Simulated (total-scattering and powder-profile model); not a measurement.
# Preferred orientation in the powder pattern of ScCoC₂

ScCoC₂ (space group P4/nmm, No. 129), a = 3.343 Å and c = 7.181 Å (computed by DFT). The lines were simulated for Cu Kα₁ radiation, once for crystallites that point in all directions alike and once for a sample with a preferred orientation. Lines that stand closer than their width are drawn as one, and each pattern is scaled to its own strongest.

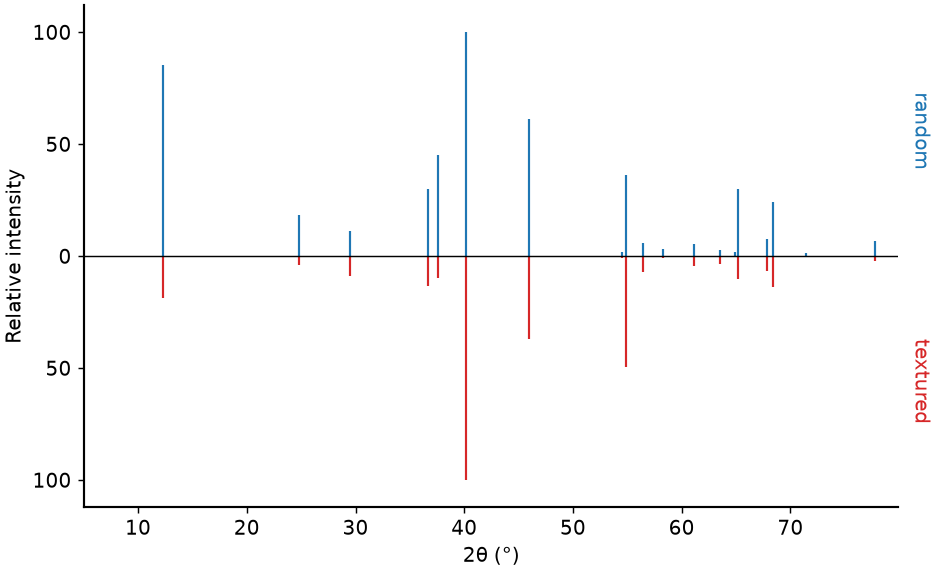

The clearest sign is the peak at 12.3°, (001): 85 % of the strongest in the random powder, 19 % in the textured one. The texture follows the March–Dollase function with parameter 1.5, over 1: crystallites lie mostly with (001) planes standing on the sample's surface, as needles do, and reflections of planes near to (001) lose. The structure is taken as given: this run doesn't tell whether it is the form that the compound takes at room conditions.
